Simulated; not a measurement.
**CH₅AlSSi: trial inputs and their diagnosis**

3 inputs were typed for CH₅AlSSi. Each is run as it stands; the log then has to tell whether the result can be used.

Program: an electronic-structure code, Gaussian basis. Level of theory: the settings change from run to run. These are calculated values, not measurements.

## 1. The molecule

The geometry comes from an earlier relaxation with PBE0-D4 in a triple-zeta def2 set; it is a stationary point, not always the lowest conformer.

9 atoms, charge 0, spin multiplicity 1.

Atoms are counted from 1 here; the program's logs count them from 0.

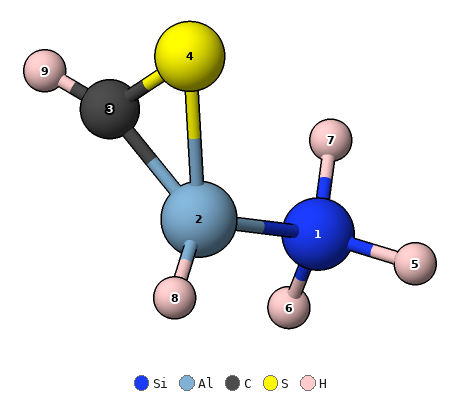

The geometry (silicon blue, aluminium light blue, carbon dark grey, sulfur yellow, hydrogen pink); atoms are numbered from 1 in the order of the file.

## 2. Attempt 1

File in.yaml:

```yaml
crystal:
  periodic: [false, false, false]
  atoms:
    - {symbol: Si, position_ang: [-0.661733, 1.035522, -1.158144]}
    - {symbol: Al, position_ang: [0.281488, -0.860381, 0.008450]}
    - {symbol: C, position_ang: [0.511942, -1.083440, 1.695093]}
    - {symbol: S, position_ang: [2.130888, -0.451180, 1.543184]}
    - {symbol: H, position_ang: [0.124231, 1.304719, -2.305341]}
    - {symbol: H, position_ang: [-2.064699, 0.930134, -1.460291]}
    - {symbol: H, position_ang: [-0.566921, 2.268870, -0.260204]}
    - {symbol: H, position_ang: [0.388196, -2.474433, -0.708569]}
    - {symbol: H, position_ang: [0.171678, -1.178128, 2.843114]}
basis:
  gaussian: {orbitals: aug-pcseg-2, fitting: {mean_field: def2-universal-jkfit}}
hamiltonian: {xc: {name: B2GP-PLYP}}
relax: {f_tol: 0.0001, max_steps: 3}
output: {forces: true}
```

Run with:

```console
dft run in.yaml --threads 2 --pin off --events-out ev --progress --plain --max-ram 4352MiB
```

What it wrote:

```text
Functional definition: B2GP-PLYP
  name "B2GP-PLYP"
  cite "Karton, Tarnopolsky, Lamère, Schatz & Martin, J. Phys. Chem. A 112, 12868 (2008) doi:10.1021/jp801805p"
  cite "Becke, Phys. Rev. A 38, 3098 (1988) doi:10.1103/PhysRevA.38.3098"
  cite "Lee, Yang & Parr, Phys. Rev. B 37, 785 (1988) doi:10.1103/PhysRevB.37.785"
  parameter a = 0.65
  parameter c = 0.36
  exchange = (1 - a)*b88_x + a*exact_x
  correlation = (1 - c)*lyp_c + c*(mp2_os + mp2_ss)
549 factors; integrals over basis functions are off by at most 1.3e0 eV
mean field evaluation 1: about -26403.6833 eV, gradient 3.1e1 eV
mean field evaluation 2: about -26403.6834 eV, gradient 3.1e1 eV
mean field evaluation 4: about -26406.3520 eV, gradient 4.5e0 eV
mean field evaluation 8: about -26406.4292 eV, gradient 5.8e-2 eV
mean field evaluation 16: about -26406.4292 eV, gradient 5.7e-5 eV
mean field -26406.42918431 eV, -970.4183736027 hartree, gradient 3.5e-6 eV, S^2 0.000000; 0 other end points of the search recorded, 0 dependent functions left out
16 core orbitals not correlated: weight in the atoms' cores, before any rotation towards them, 1.000 or more for the frozen orbitals, at most 0.000 for the correlated occupied ones
reference -26406.42935236 eV, -970.4183797787 hartree; 11, 11 occupied and 284, 284 virtual orbitals, 549 factors
second order -17.25383464 eV of doubles, -0.00000000 eV of singles
the calculation of the forces begins
relax step   1: F+E_penalty+E_count = -26412.64056478 eV  Δ(F+E_penalty+E_count) = +0.000e0 eV  max|allowed force component| = 8.775e0 eV/Å  Δτ_max = 0.0000 Å  (64 SCF iters, accepted)
these checks for a lower state are left out or cut short: starts, cluster_reference, orbital_swaps, neighbouring_geometries, increment
549 factors; integrals over basis functions are off by at most 1.3e0 eV
mean field -26407.55016514 eV, -970.4595688883 hartree, gradient 4.0e-6 eV, S^2 0.000000; 0 other end points of the search recorded, 0 dependent functions left out
16 core orbitals not correlated: weight in the atoms' cores, before any rotation towards them, 1.000 or more for the frozen orbitals, at most 0.000 for the correlated occupied ones
reference -26407.55033341 eV, -970.4595750724 hartree; 11, 11 occupied and 284, 284 virtual orbitals, 549 factors
second order -17.07485140 eV of doubles, -0.00000000 eV of singles
the calculation of the forces begins
relax step   2: F+E_penalty+E_count = -26413.69711164 eV  Δ(F+E_penalty+E_count) = -1.057e0 eV  max|allowed force component| = 2.968e0 eV/Å  Δτ_max = 0.1947 Å  (54 SCF iters, accepted)
these checks for a lower state are left out or cut short: starts, cluster_reference, orbital_swaps, neighbouring_geometries, increment
549 factors; integrals over basis functions are off by at most 1.3e0 eV
mean field evaluation 32: about -26407.6429 eV, gradient 5.3e0 eV
mean field -26407.77161122 eV, -970.4677068819 hartree, gradient 2.7e-6 eV, S^2 0.000000; 0 other end points of the search recorded, 0 dependent functions left out
16 core orbitals not correlated: weight in the atoms' cores, before any rotation towards them, 1.000 or more for the frozen orbitals, at most 0.000 for the correlated occupied ones
reference -26407.77177927 eV, -970.4677130574 hartree; 11, 11 occupied and 284, 284 virtual orbitals, 549 factors
second order -16.94929829 eV of doubles, -0.00000000 eV of singles
the calculation of the forces begins
relax step   3: F+E_penalty+E_count = -26413.87335861 eV  Δ(F+E_penalty+E_count) = -1.762e-1 eV  max|allowed force component| = 1.597e0 eV/Å  Δτ_max = 0.0770 Å  (48 SCF iters, accepted)
Error: geometry relaxation did not converge after 3 steps: max|allowed force component| = 1.60e0 eV/Å (threshold 1.0e-4). Raise `relax.max_steps` over both its present limit and 3, loosen `relax.f_tol`, or start from a geometry closer to equilibrium. Where this run's directory can be resumed (`checkpoint.write`), a resume goes on for up to `relax.max_steps` more
```

Wall time 71 s (2 threads of AMD EPYC 7B13, shared host); peak memory 0.8 GiB.

Diagnosis: It stopped unconverged. The relaxation is allowed too few steps for its threshold. The start was also shaken off the relaxed geometry, so there is far to go. Its coordinates are also moved off the relaxed structure. To mend it, raise relax.max_steps.

## 3. Attempt 2

File in.yaml:

```yaml
crystal:
  periodic: [false, false, false]
  atoms:
    - {symbol: Si, position_ang: [-0.657945, 1.069408, -1.145185]}
    - {symbol: Al, position_ang: [0.253189, -0.951021, -0.113414]}
    - {symbol: C, position_ang: [0.472182, -0.914272, 1.833590]}
    - {symbol: S, position_ang: [1.993283, -0.441360, 1.469275]}
    - {symbol: H, position_ang: [0.027918, 1.406423, -2.426280]}
    - {symbol: H, position_ang: [-2.111158, 0.932916, -1.457656]}
    - {symbol: H, position_ang: [-0.511785, 2.246742, -0.240448]}
    - {symbol: H, position_ang: [0.456975, -2.360461, -0.808396]}
    - {symbol: H, position_ang: [0.165842, -1.034676, 2.871512]}
basis:
  gaussian: {orbitals: ANO-RCC-VTZP}
hamiltonian: {xc: {name: PBE1PBE}}
output: {forces: true}
```

Launched as before.

What it wrote:

```text
Error: YAML parse error: error: line 15 column 19: hamiltonian.xc: no functional is named "PBE1PBE"; the names, which are not case-sensitive, are SVWN5, SPW92, PBE, PBE0, PBEsol, revPBE, revPBE0, RPBE, rPW86-PBE, HSE06, wPBEh, LC-wPBE, HISS, HF, BLYP, B3LYP, B3LYP5, BHLYP, CAM-B3LYP, r2SCAN, r2SCANh, r2SCAN0, r2SCAN50, B97, wB97, wB97X, wB97X-V, B97M-V, wB97M-V, B2PLYP, B2GP-PLYP, PBE0-DH, PBE-QIDH
  --> <input>:15:19
   |
13 | basis:
14 |   gaussian: {orbitals: ANO-RCC-VTZP}
15 | hamiltonian: {xc: {name: PBE1PBE}}
   |                   ^ hamiltonian.xc: no functional is named "PBE1PBE"; the names, which are not case-sensitive, are SVWN5, SPW92, PBE, PBE0, PBEsol, revPBE, revPBE0, RPBE, rPW86-PBE, HSE06, wPBEh, LC-wPBE, HISS, HF, BLYP, B3LYP, B3LYP5, BHLYP, CAM-B3LYP, r2SCAN, r2SCANh, r2SCAN0, r2SCAN50, B97, wB97, wB97X, wB97X-V, B97M-V, wB97M-V, B2PLYP, B2GP-PLYP, PBE0-DH, PBE-QIDH
16 | output: {forces: true}
   |
```

Run time: 0.05 s. Hardware: 2 threads of AMD EPYC 7B13, shared host.

**Diagnosis.** Refused before any calculation. The method's name isn't one that the program takes here. Fix: name a functional that the program knows.

## 4. Attempt 3

File in.yaml:

```yaml
crystal:
  periodic: [false, false, false]
  atoms:
    - {symbol: Si, position_ang: [-0.657945, 1.069408, -1.145185]}
    - {symbol: Al, position_ang: [0.253189, -0.951021, -0.113414]}
    - {symbol: C, position_ang: [0.472182, -0.914272, 1.833590]}
    - {symbol: S, position_ang: [1.993283, -0.441360, 1.469275]}
    - {symbol: H, position_ang: [0.027918, 1.406423, -2.426280]}
    - {symbol: H, position_ang: [-2.111158, 0.932916, -1.457656]}
    - {symbol: H, position_ang: [-0.511785, 2.246742, -0.240448]}
    - {symbol: H, position_ang: [0.456975, -2.360461, -0.808396]}
    - {symbol: H, position_ang: [0.165842, -1.034676, 2.871512]}
basis:
  gaussian: {orbitals: LANL2DZ, final_grid: {core_spheres: 5, valence_spheres: 4, degree: 11}}
hamiltonian: {xc: {name: rPW86-PBE}}
output: {forces: true}
```

Launched as before.

What it wrote:

```text
Error: <dir> can't be read: No such file or directory (os error 2)
```

Run time: 0.05 s. Hardware: 2 threads of AMD EPYC 7B13, shared host.

What is wrong: The run ended at the input check. It says: «<dir> can't be read: No such file or directory (os error 2)» The program finds no basis under the name given. The cure: name a listed orbital basis.

## 5. How the tries ended

```csv
attempt,level,ended,cause,time
1,B2GP-PLYP/aug-pcseg-2,not converged,the relaxation is allowed too few steps for its threshold,71 s
2,PBE1PBE/ANO-RCC-VTZP,refused,the method's name isn't one that the program takes here,0.05 s
3,rPW86-PBE/LANL2DZ,refused,the program finds no basis under the name given,0.05 s
```

1 not converged, 2 refused. A refusal costs next to no computing time.
